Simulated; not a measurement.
# GdTiGe: which moments are parallel?

GdTiGe (space group P4/nmm, No. 129). Collinear spins, PBEsol+U. Red arrows stand for moments up, blue ones for moments down; the arrows' direction in space is only a way to draw them. Other atoms are drawn small. Thin lines mark a cell that repeats in the calculation.

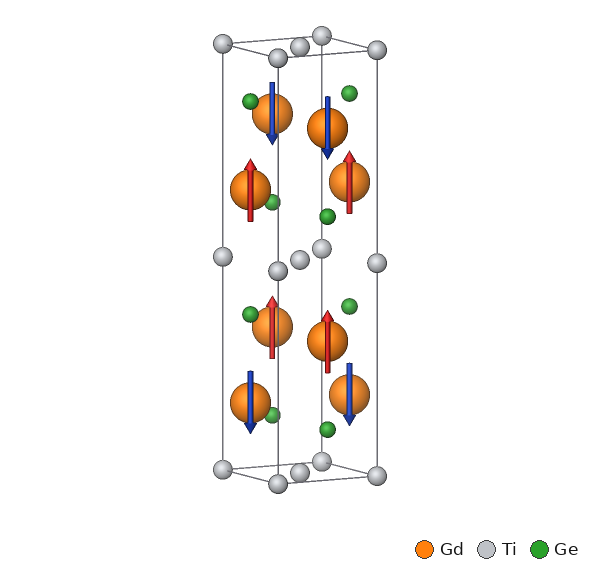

The Gd atoms carry 7.10 μB each, as the program attributes them to the atoms. Weaker moments, up to 0.25 μB on Ti, have no arrow. Counted once each, as many moments point up as down, so the order is antiferromagnetic; the picture shows some atoms more than once. Seen from any one Gd atom, all four Gd at 3.71 Å are antiparallel; all four Gd at 4.07 Å are parallel; all four Gd at 5.75 Å are parallel. Whether this order is the lowest in energy takes runs of other orders to tell.

The run (SCF, PBEsol+U, spin-polarised, GdTiGe, 12 atoms, k-mesh 8×8×3, cutoff 420 eV) took 30 s on 4 threads of Intel Xeon Platinum 8375C at 2.90GHz (Ice Lake), shared host.
